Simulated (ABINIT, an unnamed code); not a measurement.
**A GW run on MgO (P6_3/mmc) in ABINIT, with inputs changed**

Aim: change inputs of a GW run on MgO (P6_3/mmc) and see what moves.

Program: ABINIT 10.8.3. Level of theory: LDA and many-body steps on it, plane waves. Results are calculated unless marked as measured.

### 1. Set-up

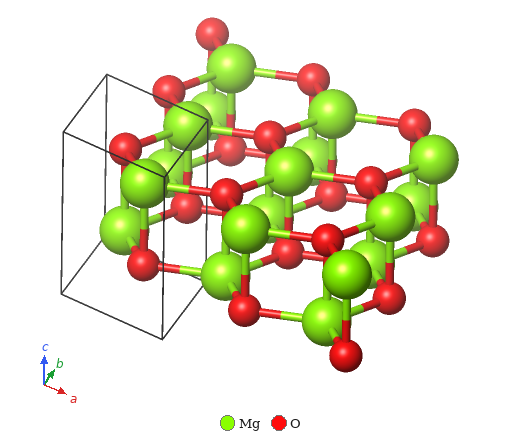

The cell as given, slightly off an axis (magnesium green, oxygen red). 3×3×1 cells are drawn.

The cell and positions are those that the Materials Project relaxed with its own functionals (PBE, PBE+U or r2SCAN), kept fixed. This is not the form that MgO usually takes at ambient conditions.

### 2. Screening, 3×3×4 mesh, 45 bands, screening to 114.3 eV

This step: ABINIT 10.8.3; RPA screening on LDA, plane waves, norm-conserving pseudopotentials.

The RPA dielectric matrix is built and inverted for each q.

Input file run.abi:

```
acell 3*1.0 Angstrom
rprim 
  3.486377862706 0.000000000024 0.000000000000
  -1.743188931373 3.019291796283 0.000000000000
  0.000000000000 0.000000000000 4.178041220000
ntypat 2
znucl 12 8
natom 4
typat 1 1 2 2
xred 
  0.666666666667 0.333333333333 0.750000000000
  0.333333333333 0.666666666667 0.250000000000
  0.666666666667 0.333333333333 0.250000000000
  0.333333333333 0.666666666667 0.750000000000
pp_dirpath "pseudos"
pseudos "Mg.upf, O.upf"
ecut 38
ngkpt 3 3 4
nshiftk 1
shiftk 0 0 0
kptopt 1
chksymbreak 0
istwfk *1
occopt 1
irdwfk 1
optdriver 3
nband 45
ecuteps 4.2
inclvkb 2
awtr 1
symchi 1
indata_prefix "in"
outdata_prefix "out"
tmpdata_prefix "tmp"
```

Command:

```bash
$ OMP_NUM_THREADS=1 mpirun -n 4 abinit run.abi > log
```

The program printed:

```text
.Version 10.8.3 of ABINIT. v10.8.2 released Aug 2026.

 Symmetries : space group P6_3/m m c (#194); Bravais hP (primitive hexag.)
[... echo of the input left out ...]
== DATASET  1 ==================================================================
-   mpi_nproc: 4, omp_nthreads: 1 (-1 if OMP is not activated)

--- !DatasetInfo
iteration_state: {dtset: 1, }
dimensions: {natom: 4, nkpt: 9, mband: 45, nsppol: 1, nspinor: 1, nspden: 1, mpw: 3333, }
cutoff_energies: {ecut:  38.0, pawecutdg:  -1.0, }
electrons: {nelect:   3.20000000E+01, charge:   0.00000000E+00, occopt:   1.00000000E+00, tsmear:   1.00000000E-02, }

 SCREENING: Calculation of the susceptibility and dielectric matrices

 Based on a program developped by R.W. Godby, V. Olevano, G. Onida, and L. Reining.
 Incorporated in ABINIT by V. Olevano, G.-M. Rignanese, and M. Torrent.
.Using double precision arithmetic ; gwpc =  8

[... cell and pseudopotentials left out ...]
--------------------------------------------------------------------------------

 ==== K-mesh for the wavefunctions ====
 Number of points in the irreducible wedge :     9
[... list of points left out ...]
 Together with 24 symmetry operations and time-reversal symmetry
 yields    36 points in the full Brillouin Zone.

 ==== Q-mesh for the screening function ====
 Number of points in the irreducible wedge :     9
[... list of points left out ...]
 Together with 24 symmetry operations and time-reversal symmetry
 yields    36 points in the full Brillouin Zone.

 setmesh: FFT mesh size selected  =    24x   24x   30
          total number of points  =        17280

 vcoul_init : cutoff-mode = AUXILIARY_FUNCTION
 q-points for optical limit:   1
     1)      0.000010    0.000020    0.000030

- screening: taking advantage of time-reversal symmetry
- Maximum band index for partially occupied states nbvw = 16
- Remaining bands to be divided among processors   nbcw = 29
- Number of bands treated by each node ~7

 Number of electrons calculated from density =   32.0000; Expected =   32.0000
 average of density, n =  0.107820
 r_s =    1.3034
 omega_plasma =   31.6742 [eV]

 calculating chi0 at frequencies [eV] :
  1    0.000000E+00    0.000000E+00
  2    0.000000E+00    3.167424E+01

--------------------------------------------------------------------------------
  q-point number  1        q = ( 0.000000, 0.000000, 0.000000) [r.l.u.]
--------------------------------------------------------------------------------
[... chi0 elements left out ...]
 For q-point:  0.000010 0.000020 0.000030
  dielectric constant =   2.9814
  dielectric constant without local fields =   3.1878

  Average fulfillment of the sum rule on Im[epsilon] for q-point    1 :     26.77  [%]
[... wings left out ...]
  q-point number  2        q = ( 0.333333, 0.000000, 0.000000) [r.l.u.]
--------------------------------------------------------------------------------
[... chi0 elements left out ...]
  Average fulfillment of the sum rule on Im[epsilon] for q-point    2 :     36.00  [%]

 [... 7 further q-points ...]
```

The job ended after 9.5 s (4 MPI ranks of Arm Neoverse V1, shared host; peak memory 0.58 GiB).

Numbers from this step:

```yaml
eps_infinity_with_local_fields_on_this_mesh_along_the_program_s_q_direction: 2.981
the_same_without_local_fields: 3.188
plasma_frequency: 31.67 eV
plane_waves_in_the_screening_matrix: 109
```

Local fields lower ε∞ by 6 %. On a Γ-centred mesh this coarse the value itself is usually too large, while a short band sum pulls it down.

### 3. Base

The self-energy is evaluated for the states that the input lists, and the levels follow from it, in one-shot runs by the linearised quasiparticle equation.

This step: G0W0 on LDA, plane waves, norm-conserving pseudopotentials.

Changes to run.abi since step 2:

```diff
@@ -25,8 +25,15 @@
 irdwfk 1
-optdriver 3
+optdriver 4
 nband 45
+gwcalctyp 0
+ecutsigx 38
+symsigma 1
+nkptgw 1
+kptgw 
+  0.0000000000 0.0000000000 0.0000000000
+bdgw 
+  14 18
 ecuteps 4.2
-inclvkb 2
-awtr 1
-symchi 1
+irdscr 1
+ppmodel 1
 indata_prefix "in"
```

The program printed:

```text
.Version 10.8.3 of ABINIT. v10.8.2 released Aug 2026.

 Symmetries : space group P6_3/m m c (#194); Bravais hP (primitive hexag.)
[... echo of the input left out ...]
== DATASET  1 ==================================================================
-   mpi_nproc: 4, omp_nthreads: 1 (-1 if OMP is not activated)

--- !DatasetInfo
iteration_state: {dtset: 1, }
dimensions: {natom: 4, nkpt: 9, mband: 45, nsppol: 1, nspinor: 1, nspden: 1, mpw: 3333, }
cutoff_energies: {ecut:  38.0, pawecutdg:  -1.0, }
electrons: {nelect:   3.20000000E+01, charge:   0.00000000E+00, occopt:   1.00000000E+00, tsmear:   1.00000000E-02, }

 SIGMA: Calculation of the GW corrections

 Based on a program developped by R.W. Godby, V. Olevano, G. Onida, and L. Reining.
 Incorporated in ABINIT by V. Olevano, G.-M. Rignanese, and M. Torrent.
.Using double precision arithmetic ; gwpc =  8

[... cell and pseudopotentials left out ...]
--------------------------------------------------------------------------------

 ==== K-mesh for the wavefunctions ====
 Number of points in the irreducible wedge :     9
[... list of points left out ...]
 Together with 24 symmetry operations and time-reversal symmetry
 yields    36 points in the full Brillouin Zone.

 ==== Q-mesh for screening function ====
 Number of points in the irreducible wedge :     9
[... list of points left out ...]
 Together with 24 symmetry operations and time-reversal symmetry
 yields    36 points in the full Brillouin Zone.

 vcoul_init : cutoff-mode = AUXILIARY_FUNCTION
 q-points for optical limit:   1
     1)      0.000010    0.000020    0.000030
 setmesh: FFT mesh size selected  =    36x   36x   48
          total number of points  =        62208

 Number of electrons calculated from density =   32.0000; Expected =   32.0000
 average of density, n =  0.107820
 r_s =    1.3034
 omega_plasma =   31.6742 [eV]

 === KS Band Gaps ===
  >>>> For spin  1
   Minimum direct gap =   3.3664 [eV], located at k-point      :   0.0000  0.0000  0.0000
   Fundamental gap    =   3.3664 [eV], Top of valence bands at :   0.0000  0.0000  0.0000
                                       Bottom of conduction at :   0.0000  0.0000  0.0000
 SIGMA fundamental parameters:
 PLASMON POLE MODEL  1
 number of plane-waves for SigmaX                 3327
 number of plane-waves for SigmaC and W            109
 number of plane-waves for wavefunctions          3327
 number of bands                                    45
 number of independent spin polarizations            1
 number of spinorial components                      1
 number of k-points in IBZ                           9
 number of q-points in IBZ                           9
 number of symmetry operations                      24
 number of k-points in BZ                           36
 number of q-points in BZ                           36
 number of frequencies for dSigma/dE                 9
 frequency step for dSigma/dE [eV]                0.25
 number of omega for Sigma on real axis              0
 max omega for Sigma on real axis  [eV]           0.00
 zcut for avoiding poles [eV]                     0.10

 EPSILON^-1 parameters (SCR file):
 dimension of the eps^-1 matrix on file            109
 dimension of the eps^-1 matrix used               109
 number of plane-waves for wavefunctions          3327
 number of bands                                    45
 number of q-points in IBZ                           9
 number of frequencies                               2
 number of real frequencies                          1
 number of imag frequencies                          1

 matrix elements of self-energy operator (all in [eV])

 Perturbative Calculation

--- !SelfEnergy_ee
iteration_state: {dtset: 1, }
kpoint     : [   0.000,    0.000,    0.000, ]
spin       : 1
KS_gap     :    3.366
QP_gap     :    5.530
Delta_QP_KS:    2.163
data: !SigmaeeData |
     Band     E0 <VxcDFT>   SigX SigC(E0)      Z dSigC/dE  Sig(E)    E-E0       E
       14   2.123 -18.920 -24.451   4.478   0.801  -0.249 -19.763  -0.843   1.280
       15   2.123 -18.920 -24.451   4.478   0.801  -0.249 -19.763  -0.843   1.280
       16   2.920 -19.927 -25.206   4.413   0.804  -0.244 -20.623  -0.696   2.224
       17   6.286 -11.373  -6.894  -2.773   0.859  -0.164  -9.907   1.467   7.753
       18  12.186 -10.863  -5.032  -3.418   0.865  -0.156  -8.776   2.086  14.273

== END DATASET(S) ==============================================================
================================================================================

 -outvars: echo values of variables after computation  --------
           etotal      0.0000000000E+00
            nband          45
             nkpt           9
          spgroup         194
 [... the other variables as echoed above ...]

 Calculation completed.
```

Wall time 2.7 s (4 MPI ranks); peak memory 0.15 GiB; 11 s of CPU time.

This step gave:

```yaml
g0w0_gap_on_the_points_computed: 5.529 eV
starting_gap_on_the_mesh: 3.366 eV
k_of_the_valence_top: 0, 0, 0
k_of_the_conduction_bottom: 0, 0, 0
z_at_the_valence_top: 0.804
z_at_the_conduction_bottom: 0.859
least_direct_g0w0_gap_on_the_computed_points: 5.529 eV
```

The gap on the mesh goes from 3.37 eV to 5.53 eV, a correction of +2.16 eV.

### 4. Smaller part of the screening matrix

Changes to run.abi since step 3:

```diff
@@ -35,3 +35,3 @@
   14 18
-ecuteps 4.2
+ecuteps 1.1
 irdscr 1
```

The program printed:

```text
.Version 10.8.3 of ABINIT. v10.8.2 released Aug 2026.

 Symmetries : space group P6_3/m m c (#194); Bravais hP (primitive hexag.)
[... echo of the input left out ...]
== DATASET  1 ==================================================================
-   mpi_nproc: 4, omp_nthreads: 1 (-1 if OMP is not activated)

--- !DatasetInfo
iteration_state: {dtset: 1, }
dimensions: {natom: 4, nkpt: 9, mband: 45, nsppol: 1, nspinor: 1, nspden: 1, mpw: 3333, }
cutoff_energies: {ecut:  38.0, pawecutdg:  -1.0, }
electrons: {nelect:   3.20000000E+01, charge:   0.00000000E+00, occopt:   1.00000000E+00, tsmear:   1.00000000E-02, }

 SIGMA: Calculation of the GW corrections

 Based on a program developped by R.W. Godby, V. Olevano, G. Onida, and L. Reining.
 Incorporated in ABINIT by V. Olevano, G.-M. Rignanese, and M. Torrent.
.Using double precision arithmetic ; gwpc =  8

[... cell and pseudopotentials left out ...]
--------------------------------------------------------------------------------

 ==== K-mesh for the wavefunctions ====
 Number of points in the irreducible wedge :     9
[... list of points left out ...]
 Together with 24 symmetry operations and time-reversal symmetry
 yields    36 points in the full Brillouin Zone.

 ==== Q-mesh for screening function ====
 Number of points in the irreducible wedge :     9
[... list of points left out ...]
 Together with 24 symmetry operations and time-reversal symmetry
 yields    36 points in the full Brillouin Zone.

 vcoul_init : cutoff-mode = AUXILIARY_FUNCTION
 q-points for optical limit:   1
     1)      0.000010    0.000020    0.000030
 setmesh: FFT mesh size selected  =    36x   36x   48
          total number of points  =        62208

 Number of electrons calculated from density =   32.0000; Expected =   32.0000
[...]
number of q-points in IBZ                           9
 number of symmetry operations                      24
 number of k-points in BZ                           36
 number of q-points in BZ                           36
 number of frequencies for dSigma/dE                 9
 frequency step for dSigma/dE [eV]                0.25
 number of omega for Sigma on real axis              0
 max omega for Sigma on real axis  [eV]           0.00
 zcut for avoiding poles [eV]                     0.10

 EPSILON^-1 parameters (SCR file):
 dimension of the eps^-1 matrix on file            109
 dimension of the eps^-1 matrix used                21
 number of plane-waves for wavefunctions          3327
 number of bands                                    45
 number of q-points in IBZ                           9
 number of frequencies                               2
 number of real frequencies                          1
 number of imag frequencies                          1

 matrix elements of self-energy operator (all in [eV])

 Perturbative Calculation

--- !SelfEnergy_ee
iteration_state: {dtset: 1, }
kpoint     : [   0.000,    0.000,    0.000, ]
spin       : 1
KS_gap     :    3.366
QP_gap     :    5.961
Delta_QP_KS:    2.594
data: !SigmaeeData |
     Band     E0 <VxcDFT>   SigX SigC(E0)      Z dSigC/dE  Sig(E)    E-E0       E
       14   2.123 -18.920 -24.451   3.684   0.838  -0.193 -20.468  -1.548   0.575
       15   2.123 -18.920 -24.451   3.684   0.838  -0.193 -20.468  -1.548   0.575
       16   2.920 -19.927 -25.206   3.667   0.840  -0.190 -21.281  -1.355   1.565
       17   6.286 -11.373  -6.894  -3.052   0.869  -0.151 -10.134   1.240   7.526
       18  12.186 -10.863  -5.032  -3.426   0.868  -0.152  -8.776   2.087  14.273

== END DATASET(S) ==============================================================
================================================================================

 -outvars: echo values of variables after computation  --------
           etotal      0.0000000000E+00
            nband          45
             nkpt           9
          spgroup         194
 [... the other variables as echoed above ...]

 Calculation completed.
```

Elapsed: 2.4 s, on 4 MPI ranks; peak memory 0.14 GiB; 9.4 s of CPU time.

This step gave:

```yaml
g0w0_gap_on_the_points_computed: 5.961 eV
starting_gap_on_the_mesh: 3.366 eV
k_of_the_valence_top: 0, 0, 0
k_of_the_conduction_bottom: 0, 0, 0
z_at_the_valence_top: 0.84
z_at_the_conduction_bottom: 0.869
least_direct_g0w0_gap_on_the_computed_points: 5.961 eV
```

### 5. Contour deformation on a plasmon-pole file

Changes to run.abi since step 4:

```diff
@@ -27,3 +27,3 @@
 nband 45
-gwcalctyp 0
+gwcalctyp 2
 ecutsigx 38
@@ -35,5 +35,4 @@
   14 18
-ecuteps 1.1
+ecuteps 4.2
 irdscr 1
-ppmodel 1
 indata_prefix "in"
```

The program printed:

```text
.Version 10.8.3 of ABINIT. v10.8.2 released Aug 2026.

 Symmetries : space group P6_3/m m c (#194); Bravais hP (primitive hexag.)
================================================================================
 Values of the parameters that define the memory need of the present run
     intxc =       0    ionmov =       0      iscf =       7    lmnmax =       5
     lnmax =       5     mgfft =      45  mpssoang =       3    mqgrid =    3001
     natom =       4  nloc_mem =       1    nspden =       1   nspinor =       1
    nsppol =       1      nsym =      24    n1xccc =    2501    ntypat =       2
    occopt =       1   xclevel =       1
-    mband =          45        mffmem =           1         mkmem =           3
       mpw =        3333          nfft =       72000          nkpt =           9
================================================================================
  Rough estimation (10% accuracy) of disk space for files :
================================================================================

--------------------------------------------------------------------------------
------------- Echo of variables that govern the present computation ------------
--------------------------------------------------------------------------------
 -outvars: echo values of preprocessed input variables --------
            acell      1.8897261259E+00  1.8897261259E+00  1.8897261259E+00 Bohr

             bdgw          14      18
      chksymbreak           0
             ecut      3.80000000E+01 Hartree
          ecuteps      4.20000000E+00 Hartree
         ecutsigx      3.80000000E+01 Hartree
          ecutwfn      3.80000000E+01 Hartree
-          fftalg         312
        gwcalctyp           2
           irdscr           1
           irdwfk           1

[...]
setmesh: FFT mesh size selected  =    36x   36x   48
          total number of points  =        62208

 Number of electrons calculated from density =   32.0000; Expected =   32.0000
 average of density, n =  0.107820
 r_s =    1.3034
 omega_plasma =   31.6742 [eV]

 === KS Band Gaps ===
  >>>> For spin  1
   Minimum direct gap =   3.3664 [eV], located at k-point      :   0.0000  0.0000  0.0000
   Fundamental gap    =   3.3664 [eV], Top of valence bands at :   0.0000  0.0000  0.0000
                                       Bottom of conduction at :   0.0000  0.0000  0.0000
 SIGMA fundamental parameters:
 CONTOUR DEFORMATION
 number of plane-waves for SigmaX                 3327
 number of plane-waves for SigmaC and W            109
 number of plane-waves for wavefunctions          3327
 number of bands                                    45
 number of independent spin polarizations            1
 number of spinorial components                      1
 number of k-points in IBZ                           9
 number of q-points in IBZ                           9
 number of symmetry operations                      24
 number of k-points in BZ                           36
 number of q-points in BZ                           36
 number of frequencies for dSigma/dE                 9
 frequency step for dSigma/dE [eV]                0.25
 number of omega for Sigma on real axis              0
 max omega for Sigma on real axis  [eV]           0.00
 zcut for avoiding poles [eV]                     0.10

 EPSILON^-1 parameters (SCR file):
 dimension of the eps^-1 matrix on file            109
 dimension of the eps^-1 matrix used               109
 number of plane-waves for wavefunctions          3327
 number of bands                                    45
 number of q-points in IBZ                           9
 number of frequencies                               2
 number of real frequencies                          1
 number of imag frequencies                          1

 matrix elements of self-energy operator (all in [eV])

 Perturbative Calculation

--- !ERROR
message: |
    Fatal error

--- !ERROR
message: |
    Fatal error

--- from the log ---
Fatal error
```

It took 2.2 s on 4 MPI ranks; peak memory 0.14 GiB.

The run stopped with an error after 2.2 s.

The fault put into this input: contour deformation on a plasmon-pole file.

### 6. Side by side

Times are wall times on 4 MPI ranks of Arm Neoverse V1, shared host, good to a factor of about two. A run's time includes the screening step that it read.

| run | mesh | bands | screening cutoff (eV) | DFT gap (eV) | gap on the mesh (eV) | direct (eV) | ε∞ used | time |
| --- | --- | --- | --- | --- | --- | --- | --- | --- |
| base | 3×3×4 | 45 | 114.3 | 3.366 | 5.529 | 5.529 | 2.98 | 12 s |
| smaller part of the screening matrix | 3×3×4 | 45 | 29.9 | 3.366 | 5.961 | 5.961 | 2.98 | 12 s |

### 7. What came out

```yaml
base: 5.529 eV
smaller_part_of_the_screening_matrix: 5.961 eV
known_limits: not at the basis limit; coarse k mesh
```

In words: Smaller part of the screening matrix: +0.432 eV against base (keys changed: ecuteps). Bands and cutoff are finite, so the gap is not at the basis limit. The miss can reach some tenths of an eV and take either sign; the mesh is an error of its own. In the G0W0 runs levels were corrected at 1 k point alone, so a gap called «on the mesh» is the least over those, and an edge elsewhere would be missed. The 3×3×4 mesh is coarse for this cell, which bears on the long-range parts of exchange and screening.

[Paths, hosts, dates, memory and timing lines, banners, echoed tables and standing remarks are left out of the program output.]

[Logs are printed without paths, hosts, clocks, repeated set-up lines and the standing remarks that a program may print on its own settings, such as how far it seeks lower states.]

[Runs of the session that timed out or met a known fault of the program may be left out.]

[Hosts, paths, dates, database ids (printed as entryN), source tags and the programs' standing remarks are cut or masked in the printed files.]

[G0W0 gaps are taken among the corrected bands and points alone; a level outside them can change the order at an edge.]

[Where the unnamed code stands beside ABINIT at settings called matched, ABINIT's density can come from a denser mesh and the files from another edition; pairs whose starting gaps differed by over 0.03 eV were left out, so agreement reads better than it is.]
